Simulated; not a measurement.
# SnH5CN2Cl3 (Amm2): bands and screening cutoff converge together

Aim: vary empty bands and screening cutoff apart and together in G0W0 on SnH5CN2Cl3 (Amm2).

Method: G0W0 on PBE, plane waves, PAW; PAW set soft_1.

## 1. Set-up

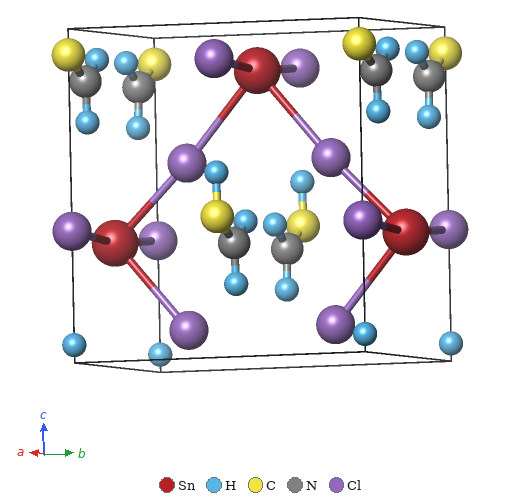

The cell as given, slightly off an axis (tin red, hydrogen blue, carbon yellow, nitrogen grey, chlorine purple). This picture shows the conventional cell, with its axes. Bonds to atoms that aren't drawn are left out. Some periodic images of atoms are drawn too.

The cell and positions are those that the Materials Project relaxed with its own functionals (PBE, PBE+U or r2SCAN), kept fixed.

## 2. 155 empty bands, screening to 50 eV

Now the one-shot GW correction: screening in the RPA, then the self-energy of the levels asked for. This step takes PAW set soft_1 files.

File input.yaml:

```yaml
crystal:
  lattice:
    - [6.040487, 0.0, 0.0]
    - [0.0, 3.859191, 4.153885]
    - [0.0, -3.859191, 4.153885]
  atoms:
    - { symbol: Sn, position: [0.5, 0.372251, 0.372251] }
    - { symbol: H, position: [0.205496, 0.725508, 0.725508] }
    - { symbol: H, position: [0.794504, 0.725508, 0.725508] }
    - { symbol: H, position: [0.329683, 0.916176, 0.916176] }
    - { symbol: H, position: [0.670317, 0.916176, 0.916176] }
    - { symbol: H, position: [0.0, 0.053322, 0.053322] }
    - { symbol: C, position: [0.0, 0.921717, 0.921717] }
    - { symbol: "N", position: [0.191086, 0.847581, 0.847581] }
    - { symbol: "N", position: [0.808914, 0.847581, 0.847581] }
    - { symbol: Cl, position: [0.5, 0.855812, 0.351215] }
    - { symbol: Cl, position: [0.5, 0.351215, 0.855812] }
    - { symbol: Cl, position: [0.0, 0.393951, 0.393951] }
kpoints:
  mp_grid: { grid: [2, 2, 2] }
hamiltonian:
  xc: pbe
  pseudopotentials: { kind: paw, paw: { folder: soft_1 } }
scf:
  occupations: { method: fixed }
gw:
  n_empty_bands: 155
  ecut_chi: 50
  qp_bands: [v4, c4]
  qp_kpoints: band_edges
  screening: { model: contour_deformation }
```

Launch:

```bash
> dft run input.yaml --threads 2 --pin off --max-ram 92160MiB --backend cuda --events-out ev --progress --plain --runs-dir out --devices 1 --max-vram 13GiB
```

Numbers of over 12 decimals in the logs are rounded to 6 here.

The log of the run:

```text
GPUs: using 1 of 1 available (devices: 1).
Engine: dft, x86_64-unknown-linux-gnu
Pseudopotentials: kind: paw
Pseudopotential: Sn, paw, valence charge 14, recommended cutoff 420 eV (normal), soft_1/Sn.paw
Pseudopotential: H, paw, valence charge 1, recommended cutoff 420 eV (normal), soft_1/H.paw
Pseudopotential: C, paw, valence charge 4, recommended cutoff 420 eV (normal), soft_1/C.paw
Pseudopotential: N, paw, valence charge 5, recommended cutoff 420 eV (normal), soft_1/N.paw
Pseudopotential: Cl, paw, valence charge 7, recommended cutoff 420 eV (normal), soft_1/Cl.paw
Functional definition: PBE
  parameter kappa = 0.804
  parameter beta = 0.066725
  exchange = pbe_x(kappa = kappa, mu = beta*pi^2/3)
  correlation = pbe_c(beta = beta)
device memory: the entry about to start is reckoned to put 1.7 GiB on a device that reports 36.8 GiB free (of which the cap on the GPU budget leaves the run 13.0 GiB)
GPU FFT provider: cuFFT
GPU libraries: cuBLAS 13.8.2, cuFFT 12.4.0, cuSOLVER 12.3.4
Crystal: 12 atoms, lattice volume = 193.666 Å³
Basis set: ecut = 420 eV, 3785 PW (Γ)
Bands: 39, of which v1, the nominal top of the filled ones, is band 27 counted from 1 (26 counted from 0)
Symmetry: 4 space group operations
Space group: Amm2 (ITA 38), of the structure as read, at distance tolerance 5.8e-5 Å
k-points: 6 of 8
Non-local potential: Sn, projectors of the file, l = 0: 2, l = 1: 2, l = 2: 2, l = 3: 1
Non-local potential: H, projectors of the file, l = 0: 2, l = 1: 1
Non-local potential: C, projectors of the file, l = 0: 2, l = 1: 2, l = 2: 1
Non-local potential: N, projectors of the file, l = 0: 2, l = 1: 2, l = 2: 1
Non-local potential: Cl, projectors of the file, l = 0: 2, l = 1: 2, l = 2: 1
PAW form: soft (Blöchl's): semilocal exchange-correlation on the pseudo side does not see the compensation charge
PAW one-centre angular grid: Sn, 590 points (default); XC on 64 Gauss nodes
PAW one-centre angular grid: H, 110 points (default); XC on 64 Gauss nodes
PAW one-centre angular grid: C, 110 points (default); XC on 64 Gauss nodes
PAW one-centre angular grid: N, 110 points (default); XC on 64 Gauss nodes
PAW one-centre angular grid: Cl, 110 points (default); XC on 64 Gauss nodes
Initial density: superposition of atomic densities (chi_scale 0.1, normalization cell), built separately for each of the 2 bonded fragments (scf.initial_density.interfragment_charge_transfer: auto; true builds it for the cell as a whole; a typed value also counts as a typed key of the start: scf.initial_density.chi_scale says what that changes, if anything)
Initial wavefunctions: pseudopotential atomic-orbital guess
GPU buffer pool allocated for 72000 grid points (all kernels)
GPU transforms: local potential and band sums: pruned to the plane-wave sphere, on 45×40×40
Functional: x = pbe(κ = 0.804, μ = 0.219515), c = pbe(β = 0.066725)
SCF iter   1: F=—  HF=-10369.682744 eV  |F-HF|=—  |Δ(HF+E_count)|=         —  Δρ=7.28e-2  dr2=8.74e0  ethr=3.10e-3  ⟨swp⟩=5.0  Hψ=906  notcnv=0  defer=54
preconditioner: auto → Resta (q_TF=auto, 2.205 Å⁻¹)  ε∞=2.9  [insulator: Δε(μ)=1.127 eV  Ē_g=12.339 eV  n_scr=28 (ndim 8)  ℏωp=16.9 eV  f_vac=0.051  ε∞_Penn≈2.9]
SCF iter   2: F=—  HF=-10367.264790 eV  |F-HF|=—  |Δ(HF+E_count)|=    2.42e0  Δρ=3.25e-2  dr2=1.38e0  ethr=3.10e-3  ⟨swp⟩=3.0  Hψ=529  notcnv=0  defer=59
SCF iter   3: F=—  HF=-10366.977137 eV  |F-HF|=—  |Δ(HF+E_count)|=   2.88e-1  Δρ=1.17e-2  dr2=2.27e-1  ethr=2.56e-3  ⟨swp⟩=2.0  Hψ=372  notcnv=0  defer=59
SCF iter   4: F=—  HF=-10366.954933 eV  |F-HF|=—  |Δ(HF+E_count)|=   2.22e-2  Δρ=2.76e-3  dr2=1.60e-2  ethr=4.20e-4  ⟨swp⟩=2.0  Hψ=341  notcnv=0  defer=60
SCF iter   5: F=—  HF=-10366.960270 eV  |F-HF|=—  |Δ(HF+E_count)|=   5.34e-3  Δρ=8.56e-4  dr2=1.74e-3  ethr=2.96e-5  ⟨swp⟩=2.0  Hψ=331  notcnv=0  defer=60
[...]
SCF 1 converged in 9 iterations: F = -10366.961973 eV  dr2 = 1.15e-8
[...]
device memory: the entry about to start is reckoned to put 2.2 GiB on a device that reports 37.3 GiB free (of which the cap on the GPU budget leaves the run 13.0 GiB)
NSCF: frozen V_eff on 6 k-points
[...]
device memory: the entry about to start is reckoned to put 2.8 GiB on a device that reports 37.4 GiB free (of which the cap on the GPU budget leaves the run 13.0 GiB)
NSCF: frozen V_eff on 6 k-points
G₀W₀ screening: q 1/6
[... further progress lines ...]
device memory: the entry about to start is reckoned to put 0.7 GiB on a device that reports 37.3 GiB free (of which the cap on the GPU budget leaves the run 13.0 GiB)
NSCF: frozen V_eff on 1 k-points
device memory: the entry about to start is reckoned to put 0.7 GiB on a device that reports 37.3 GiB free (of which the cap on the GPU budget leaves the run 13.0 GiB)
NSCF: frozen V_eff on 1 k-points
SCF converged after 9 iterations
Free energy (F): -10366.961973 eV
Harris-Foulkes:  -10366.961973 eV  (|F-HF|=2.08e-8)
Internal energy: -10366.961973 eV  (E = F + TS)
E sigma→0 (E₀):  -10366.961973 eV
Fermi energy:    2.726207 eV
--- Per-component energies (eV) ---
  E_band       = -412.269816
  E_kinetic    = 1038.467940
  E_local      = -3361.057209  (includes V_loc(G=0)·N_el)
  E_nonlocal   = 336.045655
  E_hartree    = 1323.349533
  E_xc         = -654.927117
  E_vxc        = -689.896928  (∫ρ·V_xc dr)
  E_paw        = -6705.472996  (= ΣΔE_a)
  E_vpaw       = -382.525205  (= ΣTr[D̂ρ^β])
  E_aug_tail   = -0.002679  (compensation charges beyond the density's cutoff)
  E_ewald      = -2343.365099
  E_smearing   = -0.000000  (= −TS)
  E_closure    = -0.000000  (closes the sum)
  Σ components = -10366.961973   (vs F -10366.961973, Δ=0.00e0)
--- Band table (eV; the first three rows and the last of 6) ---
  k-point 0: bands = [... 23 lower, 0.1023, 0.3613, 0.6110, 0.8246, 5.4829, 6.4660, 7.0798, 7.7506, ... 8 higher]
  k-point 1: bands = [... 23 lower, 0.5001, 0.5245, 0.7341, 1.0974, 4.9894, 5.5191, 6.6668, 7.3848, ... 8 higher]
  k-point 2: bands = [... 23 lower, 0.4163, 0.6277, 0.6805, 2.0850, 4.4968, 4.5121, 5.6514, 6.2296, ... 8 higher]
  k-point 5: bands = [... 23 lower, 0.3208, 0.7376, 0.9153, 2.7262, 3.9796, 4.3052, 4.3741, 5.7031, ... 8 higher]
--- G₀W₀: contour deformation, 6 samples at zero and on the imaginary axis and 1 off it, 8 q-points, 155 empty bands' worth ---
  eigenvalues of the whole cell's RPA ε∞ on this k-mesh (on a slab, of 1 + 4πα/V) = 8.6557, 10.0377, 10.2999; static W/v taken at q = 0 is 0.103847
  gw.qp_kpoints: band_edges: 6 of 6 stored k-points solved, in 1 pass; an edge of the gap read off the rows below is read off those points alone
    ik  band        ε_KS         Σx   Σc(E_QP)       V_xc       Z   E_QP_lin       E_QP  E_QP is
     0    24      0.1023   -20.4587     3.7268   -16.1036  0.7059    -0.5472    -0.5260  root
     0    25      0.3613   -20.4727     3.6941   -16.1872  0.7008    -0.2483    -0.2300  root
     0    26      0.6110   -20.0854     3.7872   -15.6148  0.6967    -0.0990    -0.0724  root
     0    27      0.8246   -20.4398     3.8966   -15.8516  0.6959     0.1056     0.1329  root
     0    28      5.4829    -8.7389    -3.8650   -14.2393  0.7498     7.1898     7.1182  root
     0    29      6.4660    -5.6518    -3.9473   -10.2420  0.7677     7.1282     7.1088  root
     0    30      7.0798    -9.4317    -4.1372   -14.3275  0.6977     7.8767     7.8383  root
     0    31      7.7506    -7.6516    -4.0727   -12.3950  0.7199     8.4462     8.4214  root
     1    24      0.5001   -21.0545     3.7022   -16.7940  0.7137    -0.0732    -0.0582  root
     1    25      0.5245   -19.9258     3.7555   -15.4827  0.6978    -0.1907    -0.1630  root
     1    26      0.7341   -20.2036     3.8772   -15.6205  0.6955    -0.0007     0.0282  root
     1    27      1.0974   -19.9326     2.7070   -16.8480  0.7187     0.7127     0.7197  root
     1    28      4.9894    -8.3865    -3.7144   -12.8063  0.7412     5.7212     5.6948  root
     1    29      5.5191    -8.9655    -3.9383   -14.6177  0.7480     7.3101     7.2328  root
[...]
5    27      2.7262   -19.6743     1.9600   -17.5458  0.7343     2.5568     2.5577  root
     5    28      3.9796    -6.9387    -3.5213   -10.9846  0.7525     4.5159     4.5041  root
     5    29      4.3052    -7.6237    -3.6339   -11.8742  0.7508     4.9396     4.9218  root
     5    30      4.3741    -7.4015    -3.6332   -11.6396  0.7497     4.9959     4.9789  root
     5    31      5.7031    -9.3505    -4.0468   -15.2533  0.7446     7.6486     7.5592  root
```

The job ended after 9 s (1 × NVIDIA H100 80GB HBM3 (shared by 6 runs) with 2 threads of AMD EPYC 7R13 (Zen 3), shared host; peak memory 1.2 GiB; 7.2 s of CPU time).

This step gave:

* bands summed: 182
* RPA ε∞ on this mesh (eigenvalues): 8.656, 10.04, 10.30
* plane waves in the screening matrix: 163
* q-points in the mesh: 8
* G0W0 gap on the mesh: 1.946 eV
* k of the valence top: -0.5, -0.5, -0.5
* k of the conduction bottom: -0.5, -0.5, -0.5
* starting gap on the mesh: 1.253 eV
* Z at the valence top: 0.7343
* Z at the conduction bottom: 0.7525
* least direct G0W0 gap on the computed points: 1.946 eV

The gap on the mesh goes from 1.25 eV to 1.95 eV, a correction of +0.69 eV. Between the two edge states, bare exchange in place of the xc potential would open the gap by 6.17 eV, and correlation takes back 5.48 eV.

## 3. 807 empty bands, screening to 50 eV

input.yaml: that of step 2 with these lines changed.

```diff
@@ -26,3 +26,3 @@
 gw:
-  n_empty_bands: 155
+  n_empty_bands: 807
   ecut_chi: 50
```

The log of the run:

```text
GPUs: using 1 of 1 available (devices: 1).
[...]
GPU FFT provider: cuFFT
GPU libraries: cuBLAS 13.8.2, cuFFT 12.4.0, cuSOLVER 12.3.4
Crystal: 12 atoms, lattice volume = 193.666 Å³
Basis set: ecut = 420 eV, 3785 PW (Γ)
Bands: 39, of which v1, the nominal top of the filled ones, is band 27 counted from 1 (26 counted from 0)
Symmetry: 4 space group operations
[...]
k-points: 6 of 8
[...]
0    31      7.7506    -7.6516    -4.2714   -12.3950  0.7182     8.2313     8.2226  root
[...]
5    28      3.9796    -6.9387    -3.7077   -10.9846  0.7523     4.3221     4.3177  root
     5    29      4.3052    -7.6237    -3.8321   -11.8742  0.7504     4.7310     4.7236  root
     5    30      4.3741    -7.4015    -3.8285   -11.6396  0.7493     4.7906     4.7836  root
     5    31      5.7031    -9.3505    -4.2958   -15.2533  0.7434     7.3871     7.3102  root
[key lines of the parts left out:]
SCF converged after 9 iterations
Free energy (F): -10366.961973 eV
Fermi energy:    2.726207 eV
```

It took 23 s on 1 × NVIDIA H100 80GB HBM3 (shared by 6 runs) with 2 threads; peak memory 1.6 GiB.

Numbers from this step:

* bands summed: 834
* RPA ε∞ on this mesh (eigenvalues): 8.695, 10.09, 10.35
* plane waves in the screening matrix: 163
* G0W0 gap on the mesh: 1.953 eV
* k of the valence top: -0.5, -0.5, -0.5
* k of the conduction bottom: -0.5, -0.5, -0.5
* starting gap on the mesh: 1.253 eV
* least direct G0W0 gap on the computed points: 1.953 eV

Against the run with 2×2×2 mesh, 155 empty bands, screening to 50 eV, PAW set soft_1 files, the gap moves by +0.007 eV.

## 4. 439 empty bands, screening to 100 eV

Bands and screening cutoff are moved together, since each hides the error of the other.

input.yaml: that of step 3 with these lines changed.

```diff
@@ -26,4 +26,4 @@
 gw:
-  n_empty_bands: 807
-  ecut_chi: 50
+  n_empty_bands: 439
+  ecut_chi: 100
   qp_bands: [v4, c4]
```

The log of the run:

```text
GPUs: using 1 of 1 available (devices: 1).
[...]
GPU FFT provider: cuFFT
GPU libraries: cuBLAS 13.8.2, cuFFT 12.4.0, cuSOLVER 12.3.4
Crystal: 12 atoms, lattice volume = 193.666 Å³
Basis set: ecut = 420 eV, 3785 PW (Γ)
Bands: 39, of which v1, the nominal top of the filled ones, is band 27 counted from 1 (26 counted from 0)
Symmetry: 4 space group operations
[...]
k-points: 6 of 8
[...]
1    24      0.5001   -21.0545     3.4233   -16.7940  0.7064    -0.3775    -0.3371  root
[...]
5    28      3.9796    -6.9387    -3.7369   -10.9846  0.7510     4.2922     4.2885  root
     5    29      4.3052    -7.6237    -3.8729   -11.8742  0.7486     4.6887     4.6828  root
     5    30      4.3741    -7.4015    -3.8696   -11.6396  0.7475     4.7481     4.7426  root
     5    31      5.7031    -9.3505    -4.4444   -15.2533  0.7358     7.2219     7.1616  root
[key lines of the parts left out:]
SCF converged after 9 iterations
Free energy (F): -10366.961973 eV
Fermi energy:    2.726207 eV
```

Run time: 17 s. Hardware: 1 × NVIDIA H100 80GB HBM3 (shared by 6 runs) with 2 threads; peak memory 1.5 GiB.

The G0W0 gap on the mesh is 2.127 eV.

## 5. 2285 empty bands, screening to 100 eV

input.yaml: that of step 4 with these lines changed.

```diff
@@ -26,3 +26,3 @@
 gw:
-  n_empty_bands: 439
+  n_empty_bands: 2285
   ecut_chi: 100
```

The log of the run:

```text
GPUs: using 1 of 1 available (devices: 1).
[...]
GPU FFT provider: cuFFT
GPU libraries: cuBLAS 13.8.2, cuFFT 12.4.0, cuSOLVER 12.3.4
Crystal: 12 atoms, lattice volume = 193.666 Å³
Basis set: ecut = 420 eV, 3785 PW (Γ)
Bands: 39, of which v1, the nominal top of the filled ones, is band 27 counted from 1 (26 counted from 0)
Symmetry: 4 space group operations
[...]
k-points: 6 of 8
[...]
5    27      2.7262   -19.6743     1.4503   -17.5458  0.7280     2.0273     2.0480  root
     5    28      3.9796    -6.9387    -3.8251   -10.9846  0.7508     4.2021     4.2004  root
     5    29      4.3052    -7.6237    -3.9694   -11.8742  0.7484     4.5894     4.5864  root
     5    30      4.3741    -7.4015    -3.9652   -11.6396  0.7473     4.6499     4.6470  root
     5    31      5.7031    -9.3505    -4.6941   -15.2533  0.7354     7.0773     6.9119  root ?
[key lines of the parts left out:]
SCF converged after 9 iterations
Free energy (F): -10366.961973 eV
Fermi energy:    2.726207 eV
```

Elapsed: 2.1 min, on 1 × NVIDIA H100 80GB HBM3 (shared by 6 runs) with 2 threads; peak memory 3.6 GiB.

The G0W0 gap on the mesh is 2.152 eV.

## 6. 155 empty bands, screening to 150 eV

input.yaml: that of step 5 with these lines changed.

```diff
@@ -26,4 +26,4 @@
 gw:
-  n_empty_bands: 2285
-  ecut_chi: 100
+  n_empty_bands: 155
+  ecut_chi: 150
   qp_bands: [v4, c4]
```

The log of the run:

```text
GPUs: using 1 of 1 available (devices: 1).
[...]
GPU FFT provider: cuFFT
GPU libraries: cuBLAS 13.8.2, cuFFT 12.4.0, cuSOLVER 12.3.4
Crystal: 12 atoms, lattice volume = 193.666 Å³
Basis set: ecut = 420 eV, 3785 PW (Γ)
Bands: 39, of which v1, the nominal top of the filled ones, is band 27 counted from 1 (26 counted from 0)
Symmetry: 4 space group operations
[...]
k-points: 6 of 8
[...]
0    31      7.7506    -7.6516    -4.0910   -12.3950  0.7180     8.4266     8.4031  root
[...]
5    28      3.9796    -6.9387    -3.5091   -10.9846  0.7515     4.5287     4.5163  root
     5    29      4.3052    -7.6237    -3.6267   -11.8742  0.7493     4.9472     4.9290  root
     5    30      4.3741    -7.4015    -3.6282   -11.6396  0.7481     5.0014     4.9840  root
     5    31      5.7031    -9.3505    -4.1096   -15.2533  0.7354     7.5781     7.4964  root
[key lines of the parts left out:]
SCF converged after 9 iterations
Free energy (F): -10366.961973 eV
Fermi energy:    2.726207 eV
```

Run time: 8.9 s. Hardware: 1 × NVIDIA H100 80GB HBM3 (shared by 6 runs) with 2 threads; peak memory 1.7 GiB.

The G0W0 gap on the mesh is 2.077 eV.

(Part 1 of 2 ends here.)

[Paths, hosts, dates, memory and timing lines, banners, echoed tables and standing remarks are left out of the program output.]

[Logs are printed without paths, hosts, clocks, repeated set-up lines and the standing remarks that a program may print on its own settings, such as how far it seeks lower states.]

[Runs of the session that timed out or met a known fault of the program may be left out.]

[Cells called generated may have been cut or substituted from an entry of the Crystallography Open Database or the Materials Project.]

[Hosts, paths, dates, database ids (printed as entryN), source tags and the programs' standing remarks are cut or masked in the printed files.]
